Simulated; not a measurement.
## Run report: Pt₂₃WTe₃₆, geometry relaxation (part 1 of 4)

System: Pt₂₃WTe₃₆ (defect cell, 60 atoms in the cell).
Method: DFT PBE, scalar-relativistic, plane waves, PAW, spin-polarised.

The structure derives from an entry of the Crystallography Open Database.

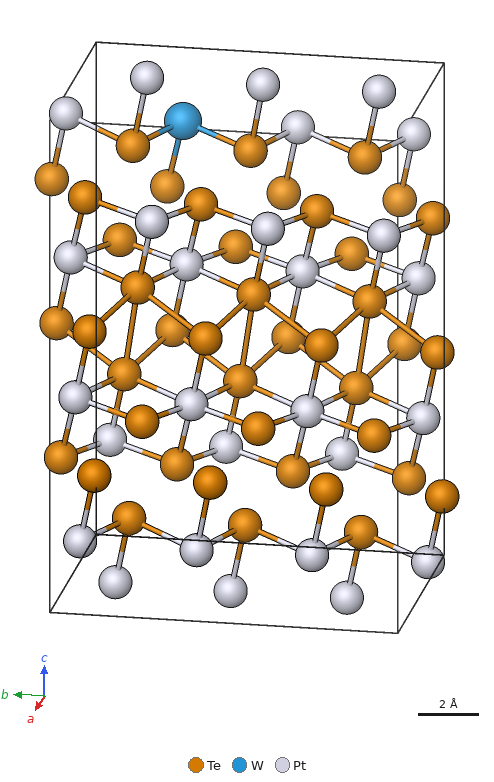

The starting structure (ball-and-stick view of the cell of the calculation, seen at an oblique angle). An atom can appear more than once, as a periodic image.

**The input**
```yaml
crystal:
  lattice:
    - [0.0, -6.933399, -1.0e-06]
    - [-12.009, 0.0, 0.0]
    - [0.0, 2.311133, -16.963333]
  atoms:
    - { symbol: Te, position: [0.855, 0.666667, 0.565] }
    - { symbol: Te, position: [0.355, 0.833333, 0.565] }
    - { symbol: Te, position: [0.855, 0.333333, 0.565] }
    - { symbol: Te, position: [0.355, 0.5, 0.565] }
    - { symbol: Te, position: [0.855, 0.0, 0.565] }
    - { symbol: Te, position: [0.355, 0.166667, 0.565] }
    - { symbol: Te, position: [0.145, 0.666667, 0.435] }
    - { symbol: Te, position: [0.645, 0.833333, 0.435] }
    - { symbol: Te, position: [0.145, 0.333333, 0.435] }
    - { symbol: Te, position: [0.645, 0.5, 0.435] }
    - { symbol: Te, position: [0.145, 0.0, 0.435] }
    - { symbol: Te, position: [0.645, 0.166667, 0.435] }
    - { symbol: Te, position: [0.960728623, 0.6676558418, 0.8736166478], spin: 0.5 }
    - { symbol: Te, position: [0.4625258437, 0.8328080105, 0.8700848041], spin: 0.5 }
    - { symbol: Te, position: [0.958, 0.333333, 0.874] }
    - { symbol: Te, position: [0.4577053927, 0.4953167446, 0.8735912225], spin: 0.5 }
    - { symbol: Te, position: [0.958, 0.0, 0.874] }
    - { symbol: Te, position: [0.458, 0.166667, 0.874] }
    - { symbol: Te, position: [0.042, 0.666667, 0.126] }
    - { symbol: Te, position: [0.542, 0.833333, 0.126] }
    - { symbol: Te, position: [0.042, 0.333333, 0.126] }
    - { symbol: Te, position: [0.542, 0.5, 0.126] }
    - { symbol: Te, position: [0.042, 0.0, 0.126] }
    - { symbol: Te, position: [0.542, 0.166667, 0.126] }
    - { symbol: Te, position: [0.759, 0.666667, 0.277] }
    - { symbol: Te, position: [0.259, 0.833333, 0.277] }
    - { symbol: Te, position: [0.759, 0.333333, 0.277] }
    - { symbol: Te, position: [0.259, 0.5, 0.277] }
    - { symbol: Te, position: [0.759, 0.0, 0.277] }
    - { symbol: Te, position: [0.259, 0.166667, 0.277] }
    - { symbol: Te, position: [0.241, 0.666667, 0.723] }
    - { symbol: Te, position: [0.741, 0.833333, 0.723] }
    - { symbol: Te, position: [0.241, 0.333333, 0.723] }
    - { symbol: Te, position: [0.741, 0.5, 0.723] }
    - { symbol: Te, position: [0.241, 0.0, 0.723] }
    - { symbol: Te, position: [0.741, 0.166667, 0.723] }
    - { symbol: W, position: [0.6575082945, 0.6628398389, 0.9585062211], spin: 0.5 }
    - { symbol: Pt, position: [0.153, 0.833333, 0.959] }
    - { symbol: Pt, position: [0.653, 0.333333, 0.959] }
    - { symbol: Pt, position: [0.153, 0.5, 0.959] }
    - { symbol: Pt, position: [0.653, 0.0, 0.959] }
    - { symbol: Pt, position: [0.153, 0.166667, 0.959] }
    - { symbol: Pt, position: [0.3576027781, 0.6637517469, 0.0387920773], spin: 0.5 }
    - { symbol: Pt, position: [0.8479592817, 0.8318136587, 0.044497888], spin: 0.5 }
    - { symbol: Pt, position: [0.347, 0.333333, 0.041] }
    - { symbol: Pt, position: [0.845320972, 0.5011075267, 0.0401999904], spin: 0.5 }
    - { symbol: Pt, position: [0.347, 0.0, 0.041] }
    - { symbol: Pt, position: [0.847, 0.166667, 0.041] }
    - { symbol: Pt, position: [0.55, 0.666667, 0.65] }
    - { symbol: Pt, position: [0.05, 0.833333, 0.65] }
    - { symbol: Pt, position: [0.55, 0.333333, 0.65] }
    - { symbol: Pt, position: [0.05, 0.5, 0.65] }
    - { symbol: Pt, position: [0.55, 0.0, 0.65] }
    - { symbol: Pt, position: [0.05, 0.166667, 0.65] }
    - { symbol: Pt, position: [0.45, 0.666667, 0.35] }
    - { symbol: Pt, position: [0.95, 0.833333, 0.35] }
    - { symbol: Pt, position: [0.45, 0.333333, 0.35] }
    - { symbol: Pt, position: [0.95, 0.5, 0.35] }
    - { symbol: Pt, position: [0.45, 0.0, 0.35] }
    - { symbol: Pt, position: [0.95, 0.166667, 0.35] }
magnetization:
  spin_polarized: true
basis:
  ecutwfc: 420
  fft_grid_basis: typed
kpoints:
  mp_grid: { grid: [2, 1, 1] }
hamiltonian:
  xc: pbe
  pseudopotentials: { kind: paw }
scf:
  occupations: { method: gaussian, width: 0.05 }
output:
  forces: true
  stress: false
  eigenvalues: false
  bader: false
  write_density: false
  volumetric_format: npy
  populations: true
relax:
  adjacent_minimum: "off"
  max_steps: 30
  f_tol: 0.05
```

Launched with:
```bash
dft run input.yaml --threads 8 --pin off --max-ram 16384MiB --backend cpu --events-out ev --progress --plain --runs-dir out
```

**What the program printed**
```
settings of this run that can trade accuracy for cost: output.eigenvalues: false. Do not mix this run's numbers with those of runs without the same settings; the input reference describes each key
Engine: dft, x86_64-unknown-linux-gnu
Pseudopotentials: kind: paw
Pseudopotential: Te, paw, valence charge 16, recommended cutoff 420 eV (normal), Te.paw
Pseudopotential: W, paw, valence charge 14, recommended cutoff 420 eV (normal), W.paw
Pseudopotential: Pt, paw, valence charge 18, recommended cutoff 420 eV (normal), Pt.paw
Functional definition: PBE
  parameter kappa = 0.804
  parameter beta = 0.06672455060314922
  exchange = pbe_x(kappa = kappa, mu = beta*pi^2/3)
  correlation = pbe_c(beta = beta)
Crystal: 60 atoms, lattice volume = 1412.421 Å³
Basis set: ecut = 420 eV, 27615 PW (Γ), exchange–correlation on 96×162×240 points (8 copies of the dense FFT grid, shifted against one another)
Bands: 605, of which v1, the nominal top of the filled ones, is band 502 counted from 1 (501 counted from 0)
Symmetry: 1 space group operations
Space group: P1 (ITA 1), of the structure as read, at distance tolerance 1.1e-4 Å
Magnetic group: BNS 1.1 (UNI 1), of the structure as read, at distance tolerance 1.1e-4 Å
k-points: 2
Non-local potential: Te, projectors of the file, l = 0: 2, l = 1: 2, l = 2: 2, l = 3: 2
Non-local potential: W, projectors of the file, l = 0: 3, l = 1: 2, l = 2: 2, l = 3: 1
Non-local potential: Pt, projectors of the file, l = 0: 3, l = 1: 2, l = 2: 2, l = 3: 1
PAW form: soft (Blöchl's): semilocal exchange-correlation on the pseudo side does not see the compensation charge
PAW one-centre angular grid: Te, 590 points (default); XC on 64 Gauss nodes
PAW one-centre angular grid: W, 590 points (default); XC on 64 Gauss nodes
PAW one-centre angular grid: Pt, 590 points (default); XC on 64 Gauss nodes
Initial density: superposition of atomic densities (chi_scale 0.1, normalization cell)
Starting moments: Σ|m| = 3.5 μB on 7 of 60 sites
Initial wavefunctions: pseudopotential atomic-orbital guess
Functional: x = pbe(κ = 0.804, μ = 0.2195149727645171), c = pbe(β = 0.06672455060314922)
SCF iter   1: F=—  HF=-549715.804284 eV  |F-HF|=—  |Δ(HF+E_count)|=         —  Δρ=2.74e-2 (↑2.74e-2 ↓2.70e-2)  dr2=5.47e1  dr2_m=1.44e-1  M=1.687 μB ∫|m|=1.984 μB  β_m=0.30  ethr=3.10e-3  ⟨swp⟩=6.0  Hψ=8895  notcnv=0  defer=39
Mixer restart at iter 1: flushing history
preconditioner: auto → Kerker (q_TF=auto, 2.577 Å⁻¹)  [metal: Δε(μ)=0.035 eV  Ē_g=8.618 eV  σ=0.050 eV  W_gap=0.36  n_scr=406 (ndim 8)  ℏωp=21.0 eV  f_vac=0.004  D(μ)=30.25/eV (n_scr^D=188)]
spin=Collinear: Kerker preconditioning applied to the charge; magnetization (m = ρ↑ − ρ↓) channel mixes plain (no charge-response kernel on spin).
SCF iter   2: F=—  HF=-549711.028414 eV  |F-HF|=—  |Δ(HF+E_count)|=    4.78e0  Δρ=1.68e-2 (↑1.68e-2 ↓1.64e-2)  dr2=2.53e1  dr2_m=8.56e-2  M=1.513 μB ∫|m|=1.798 μB  β_m=0.48  ethr=3.10e-3  ⟨swp⟩=2.0  Hψ=2817  notcnv=0  defer=340
SCF iter   3: F=—  HF=-549709.222760 eV  |F-HF|=—  |Δ(HF+E_count)|=    1.81e0  Δρ=5.67e-3 (↑5.67e-3 ↓5.65e-3)  dr2=8.88e0  dr2_m=2.06e-2  M=1.036 μB ∫|m|=1.337 μB  β_m=0.74  ethr=2.52e-3  ⟨swp⟩=2.0  Hψ=2881  notcnv=0  defer=370
SCF iter   4: F=—  HF=-549708.746375 eV  |F-HF|=—  |Δ(HF+E_count)|=   4.76e-1  Δρ=1.65e-3 (↑1.65e-3 ↓1.51e-3)  dr2=6.90e-1  dr2_m=1.16e-3  M=0.443 μB ∫|m|=0.840 μB  β_m=0.78  ethr=8.85e-4  ⟨swp⟩=2.0  Hψ=2815  notcnv=0  defer=372
SCF iter   5: F=—  HF=-549708.750923 eV  |F-HF|=—  |Δ(HF+E_count)|=   4.55e-3  Δρ=9.62e-4 (↑9.62e-4 ↓8.94e-4)  dr2=2.93e-1  dr2_m=3.41e-4  M=0.321 μB ∫|m|=0.759 μB  β_m=0.82  ethr=6.87e-5  ⟨swp⟩=2.0  Hψ=3560  notcnv=0  defer=372
SCF iter   6: F=—  HF=-549708.732322 eV  |F-HF|=—  |Δ(HF+E_count)|=         —  Δρ=6.14e-4 (↑4.89e-4 ↓6.14e-4)  dr2=2.09e-2  dr2_m=1.12e-3  M=0.234 μB ∫|m|=0.623 μB  β_m=0.82  ethr=2.92e-5  ⟨swp⟩=2.0  Hψ=2651  notcnv=0  defer=372
SCF iter   7: F=—  HF=-549708.739033 eV  |F-HF|=—  |Δ(HF+E_count)|=   6.71e-3  Δρ=4.60e-4 (↑2.08e-4 ↓4.60e-4)  dr2=3.29e-2  dr2_m=3.70e-4  M=0.203 μB ∫|m|=0.556 μB  β_m=0.82  ethr=2.08e-6  ⟨swp⟩=2.0  Hψ=4339  notcnv=0  defer=372
SCF iter   8: F=—  HF=-549708.740680 eV  |F-HF|=—  |Δ(HF+E_count)|=   1.65e-3  Δρ=2.71e-4 (↑1.48e-4 ↓2.71e-4)  dr2=5.12e-3  dr2_m=2.95e-4  M=0.174 μB ∫|m|=0.492 μB  β_m=0.91  ethr=2.08e-6  ⟨swp⟩=2.0  Hψ=4201  notcnv=0  defer=372
SCF iter   9: F=—  HF=-549708.740294 eV  |F-HF|=—  |Δ(HF+E_count)|=   3.86e-4  Δρ=2.51e-4 (↑2.51e-4 ↓1.14e-4)  dr2=3.20e-3  dr2_m=1.94e-4  M=0.134 μB ∫|m|=0.382 μB  β_m=0.86  ethr=5.10e-7  ⟨swp⟩=2.0  Hψ=4351  notcnv=0  defer=372
SCF iter  10: F=—  HF=-549708.740878 eV  |F-HF|=—  |Δ(HF+E_count)|=   5.85e-4  Δρ=1.78e-4 (↑1.78e-4 ↓6.01e-5)  dr2=1.16e-3  dr2_m=1.56e-4  M=0.127 μB ∫|m|=0.360 μB  β_m=0.93  ethr=3.18e-7  ⟨swp⟩=2.0  Hψ=4334  notcnv=0  defer=372
SCF iter  11: F=—  HF=-549708.740976 eV  |F-HF|=—  |Δ(HF+E_count)|=   9.77e-5  Δρ=1.30e-4 (↑6.54e-5 ↓1.30e-4)  dr2=6.24e-4  dr2_m=8.38e-5  M=0.099 μB ∫|m|=0.278 μB  β_m=0.87  ethr=1.16e-7  ⟨swp⟩=2.2  Hψ=4346  notcnv=0  defer=372
SCF iter  12: F=—  HF=-549708.741153 eV  |F-HF|=—  |Δ(HF+E_count)|=   1.77e-4  Δρ=8.14e-5 (↑4.59e-5 ↓8.14e-5)  dr2=1.26e-4  dr2_m=4.78e-5  M=0.077 μB ∫|m|=0.217 μB  β_m=0.94  ethr=6.22e-8  ⟨swp⟩=2.0  Hψ=4337  notcnv=0  defer=372
SCF iter  13: F=—  HF=-549708.741249 eV  |F-HF|=—  |Δ(HF+E_count)|=   9.58e-5  Δρ=5.20e-5 (↑5.20e-5 ↓3.28e-5)  dr2=7.36e-5  dr2_m=1.81e-5  M=0.050 μB ∫|m|=0.136 μB  β_m=0.83  ethr=1.25e-8  ⟨swp⟩=2.5  Hψ=4493  notcnv=0  defer=372
SCF iter  14: F=—  HF=-549708.741300 eV  |F-HF|=—  |Δ(HF+E_count)|=   5.13e-5  Δρ=2.24e-5 (↑2.24e-5 ↓1.98e-5)  dr2=4.47e-5  dr2_m=2.89e-6  M=0.022 μB ∫|m|=0.055 μB  β_m=0.95  ethr=7.33e-9  ⟨swp⟩=3.0  Hψ=5570  notcnv=0  defer=372
SCF iter  15: F=-549708.741290 eV  HF=-549708.741309 eV  |F-HF|=1.89e-5  |Δ(HF+E_count)|=   8.49e-6  Δρ=1.36e-5 (↑1.36e-5 ↓9.23e-6)  dr2=2.49e-5  dr2_m=2.21e-7  M=0.012 μB ∫|m|=0.029 μB  ethr=4.46e-9  ⟨swp⟩=1.2  Hψ=6781  notcnv=0
WARN: the starting moments were not kept: the SCF closed with an absolute magnetisation of 2.8e-2 μB, where they sum to 3.5 μB in size (7 sites). That is at most 0.1 of that sum. Measured as dr2_m measures the in/out step, that magnetisation stands 4.0e-5 eV from none, at or under the dr2_threshold of 6.3e-5 eV: it is no larger than a step whose dr2_m would equal this threshold. The system may hold no moment; this SCF shows only that its start led to no more than that. To try another start: raise the starting moments (crystal.atoms[].spin, magnetization.per_species, magnetization.initial_magnetization, or on a non-collinear deck that types none of these the spinor_matrix: blocks that start its atoms; where the total moment is fixed, keep their sum and leave initial_magnetization as it is; typed ones take the place of any that the run laid by itself, positive ones on a crystal's lanthanoids without a Hubbard term where scf.initial_density.shell_occupations: [] is typed) or, if the notice of its spin-set hold's release reads "site moments contracting" or "site moments show no strong build", lengthen the hold (scf.mixing.spin_hold: { on: { confirm: 4 } }). Each may lead to a state that holds a moment. A second SCF, from the converged charge density, with the starting moments and any scf.initial_density.shell_occupations laid on it anew, would have followed, and was not run: the deck does not ask for one (magnetization.retry_lost_moments is false, the default). To let it run, set magnetization.retry_lost_moments: true and run the deck again, where that key's refused combinations let it; where memory then withholds it, that run's warning says so.
SCF 1 converged in 15 iterations: F = -549708.741290 eV  dr2 = 2.49e-5
  greatest PAW one-centre occupation: 1.000 electrons in one spin orbital (limit 2), on the Pt atom at site 48 (counted from 0), in its partial waves of l = 0
relax step   1: F+E_penalty+E_count = -549708.74128975 eV  Δ(F+E_penalty+E_count) = +0.000e0 eV  max|allowed force component| = 1.933e0 eV/Å  Δτ_max = 0.0000 Å  (15 SCF iters, dr2 threshold 6.25e-5 eV, accepted)
Initial density: handed on by an earlier stage of this run
Starting moments: Σ|m| = 3.5 μB on 7 of 60 sites; this step starts from the density that it was given
Initial wavefunctions: those handed on with the density
iter 1 solved again at ethr=2.81e-4 eV; its pass at ethr=3.10e-3 eV (dr2=2.82e0 eV) is discarded
SCF iter   1: F=—  HF=-549711.614999 eV  |F-HF|=—  |Δ(HF+E_count)|=         —  Δρ=5.09e-3 (↑5.05e-3 ↓5.09e-3)  dr2=2.80e0  dr2_m=3.06e-2  M=-0.014 μB ∫|m|=0.067 μB  β_m=0.30  ethr=2.81e-4  ⟨swp⟩=1.5  Hψ=8383  notcnv=0  defer=372
preconditioner: auto → Kerker (q_TF=auto, 2.577 Å⁻¹)  [metal: Δε(μ)=0.033 eV  Ē_g=8.753 eV  σ=0.050 eV  W_gap=0.35  n_scr=406 (ndim 8)  ℏωp=21.0 eV  f_vac=0.010  D(μ)=37.70/eV (n_scr^D=258)]
spin=Collinear: Kerker preconditioning applied to the charge; magnetization (m = ρ↑ − ρ↓) channel mixes plain (no charge-response kernel on spin).
SCF iter   2: F=—  HF=-549711.582228 eV  |F-HF|=—  |Δ(HF+E_count)|=   3.28e-2  Δρ=3.72e-3 (↑3.70e-3 ↓3.72e-3)  dr2=1.93e0  dr2_m=1.58e-2  M=-0.011 μB ∫|m|=0.052 μB  β_m=0.65  ethr=2.79e-4  ⟨swp⟩=1.0  Hψ=2420  notcnv=0  defer=372
SCF iter   3: F=—  HF=-549711.509310 eV  |F-HF|=—  |Δ(HF+E_count)|=   7.29e-2  Δρ=5.90e-4 (↑5.90e-4 ↓5.85e-4)  dr2=3.31e-1  dr2_m=2.00e-4  M=-0.003 μB ∫|m|=0.010 μB  β_m=0.66  ethr=1.92e-4  ⟨swp⟩=2.0  Hψ=2447  notcnv=0  defer=372
SCF iter   4: F=—  HF=-549711.498473 eV  |F-HF|=—  |Δ(HF+E_count)|=   1.08e-2  Δρ=6.26e-4 (↑6.23e-4 ↓6.26e-4)  dr2=6.29e-2  dr2_m=4.11e-4  M=-0.002 μB ∫|m|=0.009 μB  β_m=0.83  ethr=3.30e-5  ⟨swp⟩=1.0  Hψ=2420  notcnv=0  defer=372
SCF iter   5: F=—  HF=-549711.498459 eV  |F-HF|=—  |Δ(HF+E_count)|=   1.40e-5  Δρ=1.56e-4 (↑1.56e-4 ↓1.56e-4)  dr2=5.40e-3  dr2_m=1.77e-6  M=-0.001 μB ∫|m|=0.002 μB  β_m=0.91  ethr=6.27e-6  ⟨swp⟩=1.5  Hψ=2438  notcnv=0  defer=372
SCF iter   6: F=—  HF=-549711.498506 eV  |F-HF|=—  |Δ(HF+E_count)|=   4.71e-5  Δρ=1.12e-4 (↑1.12e-4 ↓1.12e-4)  dr2=1.97e-3  dr2_m=1.15e-7  M=-0.000 μB ∫|m|=0.001 μB  β_m=0.83  ethr=5.38e-7  ⟨swp⟩=2.0  Hψ=3580  notcnv=0  defer=372
SCF iter   7: F=—  HF=-549711.498426 eV  |F-HF|=—  |Δ(HF+E_count)|=   8.08e-5  Δρ=4.67e-5 (↑4.61e-5 ↓4.67e-5)  dr2=3.11e-4  dr2_m=6.17e-8  M=-0.000 μB ∫|m|=0.000 μB  β_m=0.90  ethr=1.96e-7  ⟨swp⟩=2.0  Hψ=4146  notcnv=0  defer=372
SCF iter   8: F=—  HF=-549711.498563 eV  |F-HF|=—  |Δ(HF+E_count)|=   1.37e-4  Δρ=3.08e-5 (↑3.06e-5 ↓3.08e-5)  dr2=2.60e-4  dr2_m=2.28e-9  M=-0.000 μB ∫|m|=0.000 μB  β_m=0.95  ethr=3.10e-8  ⟨swp⟩=2.0  Hψ=4338  notcnv=0  defer=372
SCF iter   9: F=—  HF=-549711.498581 eV  |F-HF|=—  |Δ(HF+E_count)|=   1.85e-5  Δρ=2.32e-5 (↑2.30e-5 ↓2.32e-5)  dr2=1.34e-4  dr2_m=4.88e-9  M=-0.000 μB ∫|m|=0.000 μB  β_m=0.96  ethr=2.59e-8  ⟨swp⟩=2.0  Hψ=4058  notcnv=0  defer=372
SCF iter  10: F=—  HF=-549711.498565 eV  |F-HF|=—  |Δ(HF+E_count)|=   1.69e-5  Δρ=1.33e-5 (↑1.33e-5 ↓1.33e-5)  dr2=1.99e-5  dr2_m=8.42e-10  M=-0.000 μB ∫|m|=0.000 μB  β_m=0.86  ethr=1.34e-8  ⟨swp⟩=2.0  Hψ=3120  notcnv=0  defer=372
SCF iter  11: F=—  HF=-549711.498568 eV  |F-HF|=—  |Δ(HF+E_count)|=   3.04e-6  Δρ=5.42e-6 (↑5.42e-6 ↓5.42e-6)  dr2=4.04e-6  dr2_m=1.48e-10  M=-0.000 μB ∫|m|=0.000 μB  β_m=0.86  ethr=1.98e-9  ⟨swp⟩=2.0  Hψ=4126  notcnv=0  defer=372
SCF iter  12: F=—  HF=-549711.498580 eV  |F-HF|=—  |Δ(HF+E_count)|=   1.21e-5  Δρ=2.28e-5 (↑2.28e-5 ↓2.28e-5)  dr2=1.27e-4  dr2_m=1.30e-11  M=-0.000 μB ∫|m|=0.000 μB  β_m=0.93  ethr=4.03e-10  ⟨swp⟩=2.0  Hψ=4340  notcnv=0  defer=372
SCF iter  13: F=-549711.498560 eV  HF=-549711.498573 eV  |F-HF|=1.34e-5  |Δ(HF+E_count)|=   6.37e-6  Δρ=8.31e-6 (↑8.30e-6 ↓8.31e-6)  dr2=1.43e-5  dr2_m=1.94e-12  M=-0.000 μB ∫|m|=0.000 μB  ethr=4.03e-10  ⟨swp⟩=1.0  Hψ=6778  notcnv=0
the starting moments were not kept: the SCF closed with an absolute magnetisation of 9.2e-6 μB, where they sum to 3.5 μB in size (7 sites). That is at most 0.1 of that sum. Measured as dr2_m measures the in/out step, that magnetisation stands 7.4e-13 eV from none, at or under the dr2_threshold of 1.0e-4 eV: it is no larger than a step whose dr2_m would equal this threshold.
SCF 2 converged in 13 iterations: F = -549711.498560 eV  dr2 = 1.43e-5
  greatest PAW one-centre occupation: 1.000 electrons in one spin orbital (limit 2), on the Pt atom at site 42 (counted from 0), in its partial waves of l = 0
relax step   2: F+E_penalty+E_count = -549711.49856000 eV  Δ(F+E_penalty+E_count) = -2.757e0 eV  max|allowed force component| = 1.605e0 eV/Å  Δτ_max = 0.1949 Å  (13 SCF iters, dr2 threshold 1.00e-4 eV, accepted)
[... from here on the SCF iterations and repeated set-up lines of each step are left out, up to the last step ...]
SCF 3 converged in 11 iterations: F = -549712.094310 eV  dr2 = 1.22e-6
relax step   3: F+E_penalty+E_count = -549712.09431000 eV  Δ(F+E_penalty+E_count) = -5.958e-1 eV  max|allowed force component| = 7.241e-1 eV/Å  Δτ_max = 0.2000 Å  (11 SCF iters, dr2 threshold 1.00e-4 eV, accepted)
SCF 4 converged in 9 iterations: F = -549712.293983 eV  dr2 = 3.65e-6
relax step   4: F+E_penalty+E_count = -549712.29398344 eV  Δ(F+E_penalty+E_count) = -1.997e-1 eV  max|allowed force component| = 4.807e-1 eV/Å  Δτ_max = 0.1230 Å  (9 SCF iters, dr2 threshold 1.00e-4 eV, accepted)
SCF 5 converged in 10 iterations: F = -549712.301510 eV  dr2 = 9.62e-6
relax step   5: F+E_penalty+E_count = -549712.30150986 eV  Δ(F+E_penalty+E_count) = -7.526e-3 eV  max|allowed force component| = 4.721e-1 eV/Å  Δτ_max = 0.0772 Å  (10 SCF iters, dr2 threshold 4.70e-5 eV, accepted)
SCF 6 converged in 8 iterations: F = -549712.331921 eV  dr2 = 9.58e-5
```

The run behind this (60 atoms in its input) took 8.1 min of wall time on 8 threads of Intel Xeon Platinum 8259CL (Skylake/Cascade Lake), with a peak memory of 11 GiB. The host was shared, and the program was a development build.
